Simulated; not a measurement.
# Zr2AlC (P6_3/mmc) as a conductor: channels at the Fermi level

Is Zr2AlC (P6_3/mmc) a good ballistic conductor along one low-index direction?

Program: an electronic-structure code. Level of theory: plane-wave DFT, PBE, PAW files; ballistic transport by layer matching (Landauer), zero bias. Results are calculated unless marked as measured.

## 1. Set-up

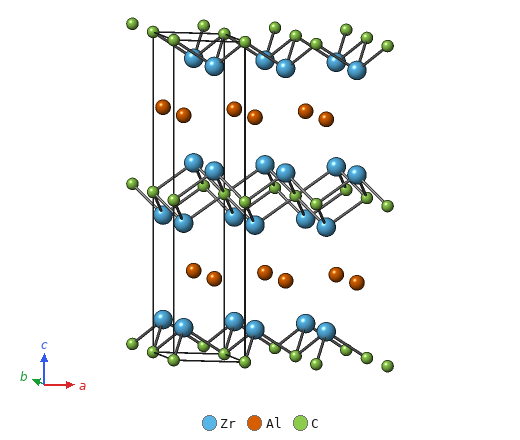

The starting structure, seen slightly off an axis (zirconium blue, aluminium orange, carbon green). 3×2×1 cells are drawn. Bonds to atoms that aren't drawn are left out. Some periodic images of atoms are drawn too.

Coordinates:

```cif
data_structure
_symmetry_space_group_name_H-M 'P6_3/mmc'
_symmetry_Int_Tables_number 194
_cell_length_a 3.3194
_cell_length_b 3.3194
_cell_length_c 14.5820
_cell_angle_alpha 90.000
_cell_angle_beta 90.000
_cell_angle_gamma 120.000
_cell_volume 139.14
loop_
_atom_site_label
_atom_site_type_symbol
_atom_site_symmetry_multiplicity
_atom_site_Wyckoff_symbol
_atom_site_fract_x
_atom_site_fract_y
_atom_site_fract_z
_atom_site_occupancy
Zr1 Zr 4 f 0.33333 0.66667 0.08676 1
Al1 Al 2 d 0.33333 0.66667 0.75000 1
C1 C 2 a 0.00000 0.00000 0.00000 1
```

## 2. The bulk crystal

A single point of the primitive cell comes first: the pressure and the density of states show where the cell and the Fermi level stand.

input.yaml

```yaml
crystal:
  lattice:
    - [3.319403802, 0.0, 0.0]
    - [-1.659701901, 2.874688018, 0.0]
    - [0.0, 0.0, 14.58195783]
  atoms:
    - { symbol: Zr, position: [0.3333333333, 0.6666666667, 0.08675601] }
    - { symbol: Zr, position: [0.6666666667, 0.3333333333, 0.58675601] }
    - { symbol: Zr, position: [0.6666666667, 0.3333333333, 0.91324399] }
    - { symbol: Zr, position: [0.3333333333, 0.6666666667, 0.41324399] }
    - { symbol: Al, position: [0.3333333333, 0.6666666667, 0.75] }
    - { symbol: Al, position: [0.6666666667, 0.3333333333, 0.25] }
    - { symbol: C, position: [0.0, 0.0, 0.0] }
    - { symbol: C, position: [0.0, 0.0, 0.5] }
hamiltonian:
  xc: pbe
scf:
  occupations: { method: fermi_dirac, width: 0.1 }
kpoints:
  mp_grid: { grid: [14, 14, 3] }
output:
  dos: { projected: false, e_range: [-8, 6], de: 0.05 }
  forces: true
  stress: true
```

On the command line:

```bash
dft run input.yaml --threads 2 --pin off --max-ram 4096MiB --backend cpu --events-out ev --progress --plain --runs-dir out
```

Numbers of over 12 decimals in the logs are rounded to 6 here.

The log of the run:

```text
Engine: dft, x86_64-unknown-linux-gnu
Pseudopotentials: kind: paw
Pseudopotential: Zr, paw, valence charge 12, recommended cutoff 420 eV (normal), Zr.paw
Pseudopotential: Al, paw, valence charge 3, recommended cutoff 420 eV (normal), Al.paw
Pseudopotential: C, paw, valence charge 4, recommended cutoff 420 eV (normal), C.paw
Functional definition: PBE
  parameter kappa = 0.804
  parameter beta = 0.066725
  exchange = pbe_x(kappa = kappa, mu = beta*pi^2/3)
  correlation = pbe_c(beta = beta)
Crystal: 8 atoms, lattice volume = 139.145 Å³
Basis set: ecut = 420 eV, 2785 PW (Γ), exchange–correlation on 48×48×200 points (8 copies of the dense FFT grid, shifted against one another)
Bands: 39, of which v1, the nominal top of the filled ones, is band 31 counted from 1 (30 counted from 0)
Symmetry: 24 space group operations
Space group: P63/mmc (ITA 194), of the structure as read, at distance tolerance 5.2e-5 Å
k-points: 48 of 588
Non-local potential: Zr, projectors of the file, l = 0: 3, l = 1: 2, l = 2: 2, l = 3: 2
Non-local potential: Al, projectors of the file, l = 0: 2, l = 1: 2, l = 2: 1
Non-local potential: C, projectors of the file, l = 0: 2, l = 1: 2, l = 2: 1
PAW form: soft (Blöchl's): semilocal exchange-correlation on the pseudo side does not see the compensation charge
PAW one-centre angular grid: Zr, 590 points (default); XC on 64 Gauss nodes
PAW one-centre angular grid: Al, 110 points (default); XC on 64 Gauss nodes
PAW one-centre angular grid: C, 110 points (default); XC on 64 Gauss nodes
Initial density: superposition of atomic densities (neutral atoms: chi_scale 0, normalization atom), corrected by the library's trained network
Initial wavefunctions: pseudopotential atomic-orbital guess
Functional: x = pbe(κ = 0.804, μ = 0.219515), c = pbe(β = 0.066725)
SCF iter   1: F=—  HF=-18317.694331 eV  |F-HF|=—  |Δ(HF+E_count)|=         —  Δρ=3.94e-3  dr2=5.91e-2  ethr=1.77e-3  ⟨swp⟩=6.0  Hψ=7846  notcnv=0  defer=2
preconditioner: auto → Kerker (q_TF=auto, 2.384 Å⁻¹)  [metal: Δε(μ)=0.004 eV  Ē_g=5.597 eV  σ=0.100 eV  W_gap=0.01  n_scr=40 (ndim 8)  ℏωp=17.2 eV  f_vac=0.000  D(μ)=2.81/eV (n_scr^D=8)]
SCF iter   2: F=—  HF=-18317.685711 eV  |F-HF|=—  |Δ(HF+E_count)|=   8.62e-3  Δρ=2.05e-3  dr2=2.24e-2  ethr=9.53e-5  ⟨swp⟩=1.1  Hψ=2269  notcnv=0
SCF iter   3: F=—  HF=-18317.682239 eV  |F-HF|=—  |Δ(HF+E_count)|=   3.47e-3  Δρ=9.14e-4  dr2=1.84e-3  ethr=3.61e-5  ⟨swp⟩=2.0  Hψ=2161  notcnv=0
SCF iter   4: F=—  HF=-18317.681835 eV  |F-HF|=—  |Δ(HF+E_count)|=   4.04e-4  Δρ=1.92e-4  dr2=7.50e-5  ethr=2.96e-6  ⟨swp⟩=2.0  Hψ=2591  notcnv=0
SCF iter   5: F=—  HF=-18317.681808 eV  |F-HF|=—  |Δ(HF+E_count)|=   2.66e-5  Δρ=4.12e-5  dr2=3.06e-6  ethr=1.21e-7  ⟨swp⟩=2.1  Hψ=2921  notcnv=0
SCF iter   6: F=-18317.681808 eV  HF=-18317.681808 eV  |F-HF|=2.73e-8  |Δ(HF+E_count)|=   2.80e-7  Δρ=7.50e-6  dr2=9.66e-8  ethr=1.61e-10  ⟨swp⟩=4.6  Hψ=8520  notcnv=0
SCF 1 converged in 6 iterations: F = -18317.681808 eV  dr2 = 9.66e-8
  greatest PAW one-centre occupation: 0.996 electrons in one spin orbital (limit 2), on the Zr atom at site 3 (counted from 0), in its partial waves of l = 0
SCF converged after 6 iterations
Free energy (F): -18317.681808 eV
Harris-Foulkes:  -18317.681808 eV  (|F-HF|=2.73e-8)
Internal energy: -18317.584213 eV  (E = F + TS)
E sigma→0 (E₀):  -18317.633010 eV
Entropy (-TS):   -0.097595 eV (-12.199 meV/atom)
Fermi energy:    11.631251 eV
--- Per-component energies (eV) ---
  E_band       = -399.614987
  E_kinetic    = 1555.129996
  E_local      = -4257.863023  (includes V_loc(G=0)·N_el)
  E_nonlocal   = 389.123656
  E_hartree    = 1598.573922
  E_xc         = -824.713467
  E_vxc        = -944.059514  (∫ρ·V_xc dr)
  E_paw        = -12946.849675  (= ΣΔE_a)
  E_vpaw       = -339.094775  (= ΣTr[D̂ρ^β])
  E_aug_tail   = 0.000106  (compensation charges beyond the density's cutoff)
  E_ewald      = -3830.985729
  E_smearing   = -0.097595  (= −TS)
  E_closure    = -0.000000  (closes the sum)
  Σ components = -18317.681808   (vs F -18317.681808, Δ=0.00e0)
--- Forces (eV/Å), atoms counted from 1 ---
  atom   1  Zr    -0.00000000     0.00000000    -0.03707106
  atom   2  Zr     0.00000000    -0.00000000    -0.03707106
  atom   3  Zr     0.00000000    -0.00000000     0.03707106
  atom   4  Zr    -0.00000000     0.00000000     0.03707106
  atom   5  Al     0.00000000     0.00000000     0.00000000
  atom   6  Al    -0.00000000    -0.00000000     0.00000000
  atom   7  C      0.00000000    -0.00000000     0.00000000
  atom   8  C      0.00000000     0.00000000     0.00000000
  max |Σ_I F_I| component: 4.05e-17 eV/Å
--- Stress (GPa, compression-positive) ---
        0.132066       0.000000       0.000000
       -0.000000       0.132066       0.000000
        0.000000       0.000000       0.293342
  P = ⅓ Tr σ = 0.1858 GPa (1.858 kbar)
--- Band table (eV; the first three rows and the last of 48) ---
  k-point 0: bands = [... 27 lower, 10.7210, 11.9503, 12.5603, 12.8657, 12.8657, 12.9042, 12.9042, 14.1994, ... 4 higher]
  k-point 1: bands = [... 27 lower, 10.4508, 12.1593, 12.4477, 12.8751, 12.8751, 12.8943, 12.8943, 14.2346, ... 4 higher]
  k-point 2: bands = [... 27 lower, 10.6840, 11.9777, 12.5926, 12.6174, 12.6829, 12.9563, 13.0006, 13.7550, ... 4 higher]
  k-point 47: bands = [... 27 lower, 10.1944, 10.6732, 10.7550, 11.0638, 11.1240, 11.8602, 12.4060, 13.4424, ... 4 higher]
```

It took 5 s on 2 threads of Intel Xeon 6975P-C (Granite Rapids), shared host; peak memory 0.58 GiB.

In the SCF lines HF is the Harris–Foulkes energy and dr2 the Hartree energy of the density residual, in eV; the loop may stop once dr2 is under the threshold and the program's other checks hold. Hψ counts applications of the Hamiltonian.

Numbers from this step:

```
free energy             : -18317.6818 eV
energy at zero smearing : -18317.6330 eV
Fermi energy            : 11.63 eV
pressure                : 0.1858 GPa
```

The density of states has structure finer than the step of the table below, so its rows give means over 0.5 eV, whole bins alone (the curve runs from -8 to 2 eV). Peaks (eV: height): -3.45: 8.22, -2.60: 12.7, -2.35: 22.3, -0.85: 9.25, -0.50: 11.2.

Cut short of the highest computed levels, where the bands run out. The density of states by energy, zero at the Fermi level; means over each step:

```csv
energy (eV),density of states (states/eV a cell)
-7.5,0
-7.0,0.101
-6.5,0.911
-6.0,1.10
-5.5,1.11
-5.0,1.23
-4.5,2.13
-4.0,3.62
-3.5,5.85
-3.0,3.96
-2.5,11.8
-2.0,0.677
-1.5,3.43
-1.0,8.03
-0.5,6.74
0.0,2.66
0.5,2.56
1.0,3.10
1.5,3.59
```

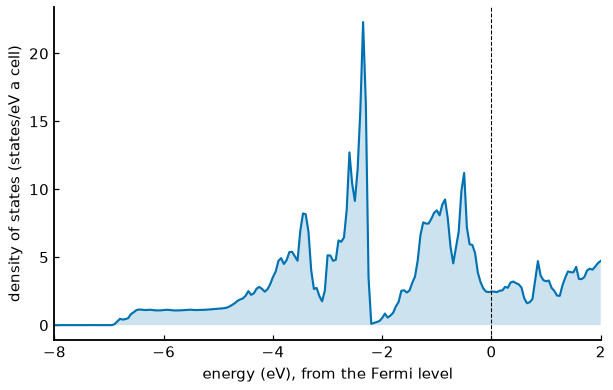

Density of states against energy.

The pressure of 0.19 GPa shows that this functional would expand the cell, by an amount that the stiffness sets; the lattice is kept as given.

## 3. Current along the normal of (001)

System of this step: Zr2AlC. Symmetry: P6_3/mmc, No. 194, hexagonal system. Conventional cell: a = 3.319 Å, b = 3.319 Å, c = 14.582 Å, α = 90.00°, β = 90.00°, γ = 120.00°. Nearest to C lie 6 Zr at 2.30 Å. Nearest to Zr lie 3 C at 2.30 Å and 3 Al at 3.06 Å. Al has 6 Zr at 3.06 Å nearest. built on the (0 0 1) plane. Farther neighbours are not listed.

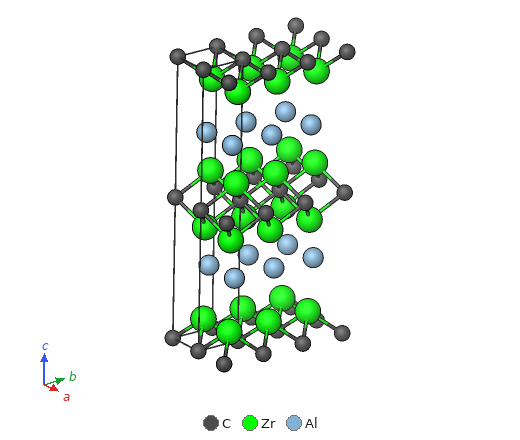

The cell of this step (carbon dark grey, zirconium green, aluminium light blue). Bonds to atoms that aren't drawn are left out. 2×3×1 cells are drawn. Some periodic images of atoms are drawn too.

input.yaml

```yaml
crystal:
  lattice:
    - [3.319403802, 0.0, 0.0]
    - [-1.659701901, 2.874688018, 0.0]
    - [0.0, 0.0, 14.58195783]
  atoms:
    - { symbol: C, position: [0.0, 0.0, 0.0] }
    - { symbol: Zr, position: [0.6666666667, 0.3333333333, 0.08675601] }
    - { symbol: Al, position: [0.3333333333, 0.6666666667, 0.25] }
    - { symbol: Zr, position: [0.6666666667, 0.3333333333, 0.41324399] }
    - { symbol: C, position: [0.0, 0.0, 0.5] }
    - { symbol: Zr, position: [0.3333333333, 0.6666666667, 0.58675601] }
    - { symbol: Al, position: [0.6666666667, 0.3333333333, 0.75] }
    - { symbol: Zr, position: [0.3333333333, 0.6666666667, 0.91324399] }
hamiltonian:
  xc: pbe
scf:
  occupations: { method: fermi_dirac, width: 0.1 }
kpoints:
  mp_grid: { grid: [14, 14, 3] }
output:
  transmission:
    leads: [[0, 0]]
    kmesh: [26, 26]
    e_range: [-0.27, 0.27]
    de: 0.036
```

The log of the run:

```text
[...]
Crystal: 8 atoms, lattice volume = 139.145 Å³
Basis set: ecut = 420 eV, 2785 PW (Γ)
Bands: 39, of which v1, the nominal top of the filled ones, is band 31 counted from 1 (30 counted from 0)
Symmetry: 24 space group operations
[...]
k-points: 48 of 588
[...]
SCF iter   1: F=—  HF=-18317.694515 eV  |F-HF|=—  |Δ(HF+E_count)|=         —  Δρ=3.94e-3  dr2=5.90e-2  ethr=1.77e-3  ⟨swp⟩=6.0  Hψ=7824  notcnv=0  defer=2
[...]
SCF iter   7: F=-18317.681833 eV  HF=-18317.681833 eV  |F-HF|=2.90e-9  |Δ(HF+E_count)|=   1.35e-8  Δρ=1.90e-6  dr2=6.79e-9  ethr=1.61e-10  ⟨swp⟩=3.6  Hψ=4567  notcnv=0
SCF 1 converged in 7 iterations: F = -18317.681833 eV  dr2 = 6.79e-9
[...]
transmission: 154 of 1540 steps passed
transmission: 308 of 1540 steps passed
[...]
transmission: 1540 of 1540 steps passed
SCF converged after 7 iterations
Free energy (F): -18317.681833 eV
[...]
Internal energy: -18317.584239 eV  (E = F + TS)
E sigma→0 (E₀):  -18317.633036 eV
Entropy (-TS):   -0.097594 eV (-12.199 meV/atom)
Fermi energy:    11.631240 eV
[...]
--- Band table (eV; the first three rows and the last of 48) ---
  k-point 0: bands = [... 27 lower, 10.7210, 11.9503, 12.5602, 12.8657, 12.8657, 12.9042, 12.9042, 14.1994, ... 4 higher]
  k-point 1: bands = [... 27 lower, 10.4508, 12.1593, 12.4477, 12.8751, 12.8751, 12.8943, 12.8943, 14.2346, ... 4 higher]
  k-point 2: bands = [... 27 lower, 10.6839, 11.9777, 12.5925, 12.6174, 12.6828, 12.9563, 13.0006, 13.7550, ... 4 higher]
  k-point 47: bands = [... 27 lower, 10.1944, 10.6732, 10.7549, 11.0638, 11.1239, 11.8603, 12.4060, 13.4424, ... 4 higher]
--- Transmission ---
  basis      : 85 plane waves across, 22 finite elements along
  points     : 70, standing for a mesh of 26 x 26
  filling    : by the input's occupations and mesh, since the crystals that have channels conduct as metals do. If one of these is a semiconductor, that mesh has misplaced its level
  energies   : 16 from -0.270000 to 0.270000 eV about the Fermi level, 0.036000 eV apart; the leads are filled to 0.000000 eV, and channels, transmission and decay are at 0.018000 eV
  crystal 0  : Al2Zr4C2, at the sites [0, 0], period 14.5820 Å: whole cells are its period
    offset         : up to 0.0000 Å between an atom of the period and one for which it stands
    filled         : 22.7 meV over the level at which it is neutral
    channels       : 2.396450e-1 a spin
    conductance    : 1.7716e14 S/m² at 300 K; may be off by some 0.0 % by where its bands' edges are placed, 22.6 % from the k-mesh, 3.0 % from the distance to neutral
    slowest decay  : 0.0237 /Å at (0.2692, 0.2308)
```

Run time: 2.7 min. Hardware: 2 threads; peak memory 0.58 GiB; 3 min of CPU time.

Numbers from this step:

| Quantity | Value |
| --- | --- |
| cell area | 9.542 Å² |
| ballistic conductance of the lead | 1.77e14 S/m² |
| estimated errors of the lead's conductance | 0, 22.6, 3 % (band edges, k-mesh, distance from neutral) |
| lead conductance per cell | 0.2182 G₀ |

Per spin. Open channels, zone mean, lead against energy, zero at the Fermi level:

```csv
energy (eV),"open channels, zone mean, lead"
-0.270,0.346
-0.234,0.275
-0.198,0.231
-0.162,0.222
-0.126,0.222
-0.090,0.151
-0.054,0.204
-0.018,0.204
0.018,0.240
0.054,0.240
0.090,0.186
0.126,0.231
0.162,0.204
0.198,0.204
0.234,0.275
0.270,0.249
```

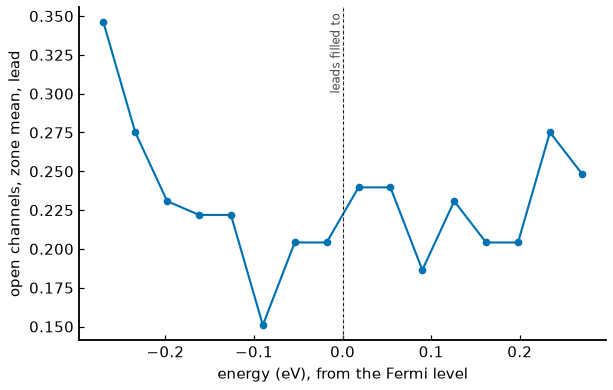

Open channels, zone mean, lead, plotted against energy.

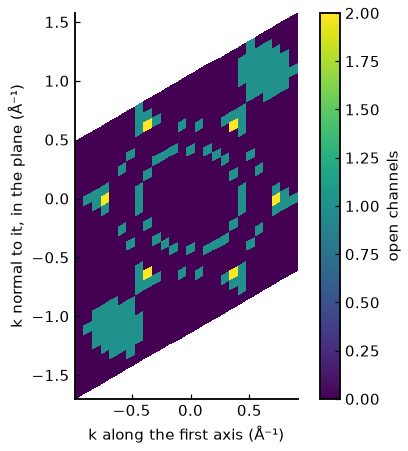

Open channels over k1 and k2. At -0.0180 eV from the Fermi level (the log's summary may quote the solved energy on the other side of it).

K parallel (0, 0); listed up to 1.236 Å⁻¹. Im kz of the slowest decaying states against energy, zero at the Fermi level:

```csv
energy (eV),decay 1 (Å⁻¹),decay 2 (Å⁻¹),decay 3 (Å⁻¹),decay 4 (Å⁻¹)
-0.270,0.139,0.749,0.841,0.893
-0.234,0.138,0.747,0.835,0.888
-0.198,0.138,0.745,0.828,0.883
-0.162,0.137,0.742,0.822,0.878
-0.126,0.135,0.740,0.815,0.873
-0.090,0.133,0.737,0.809,0.868
-0.054,0.130,0.734,0.802,0.863
-0.018,0.127,0.732,0.795,0.857
0.018,0.123,0.729,0.788,0.852
0.054,0.118,0.726,0.781,0.847
0.090,0.113,0.723,0.774,0.842
0.126,0.106,0.720,0.767,0.837
0.162,0.0977,0.716,0.759,0.831
0.198,0.0878,0.713,0.752,0.826
0.234,0.0753,0.709,0.744,0.821
0.270,0.0585,0.706,0.737,0.815
```

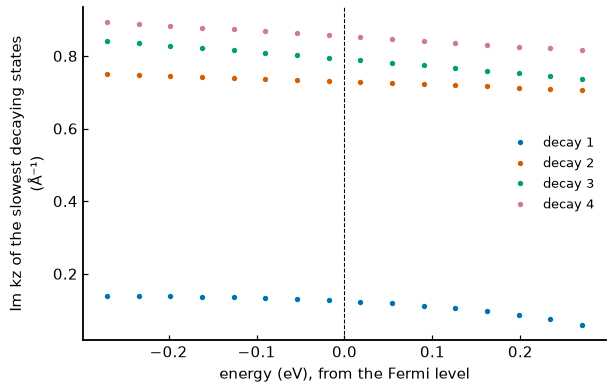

Im kz of the slowest decaying states against energy.

The program's largest error estimate for it is 23 %, from the k-mesh.

By hand: G/A = G0 N/A = 7.748×10⁻⁵ S × 0.2182 / 9.542×10⁻²⁰ m² = 0.177×10¹⁵ S/m², with N the thermal mean of the channels per spin.

(Continued in part 2 of 2.)

[Logs are printed without paths, hosts, clocks, repeated set-up lines and the standing remarks that a program may print on its own settings, such as how far it seeks lower states.]

[Hosts, paths, dates, database ids (printed as entryN), source tags and the programs' standing remarks are cut or masked in the printed files.]
